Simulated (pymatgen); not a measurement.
# Powder pattern of CeAlPd

CeAlPd is hexagonal, space group P6̄2m (No. 189). The neutron powder pattern was calculated from the crystal structure from 5° to 65° for neutrons of 1.594 Å (kinematic theory, the nuclei alone scatter, B factors of 0.7 to 1.3 Å²). Lines under 1 % of the strongest are left out. Each line is drawn as a peak 0.18° wide.

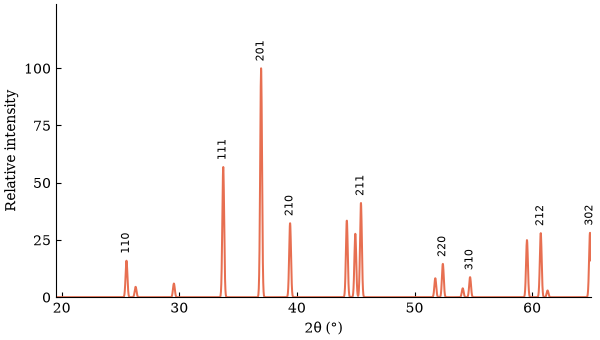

**What d belongs to the highest line, at 2θ = 36.95°?** d = λ / (2 sin θ) = 1.5940 / (2 × sin 18.480°) = 2.514 Å; the planes are (201).

**Where would the line at 64.92° stand with neutrons of 1.8 Å?** The spacing stays at 1.485 Å, so sin θ = 1.8 / (2 × 1.485) = 0.6061 and 2θ = 74.6°.

**(210) stands at 39.42° and (002) at 44.24°. What are a and c of this hexagonal cell?** (210) gives a = d√(4(h² + hk + k²)/3) = 2.363 × 3.055 = 7.22 Å; (002) gives c = 2d = 2 × 2.116 = 4.23 Å.

Measured cost: 2.6 s on 1 thread of Arm Neoverse N1, shared host (pymatgen, neutron powder pattern, CeAlPd).
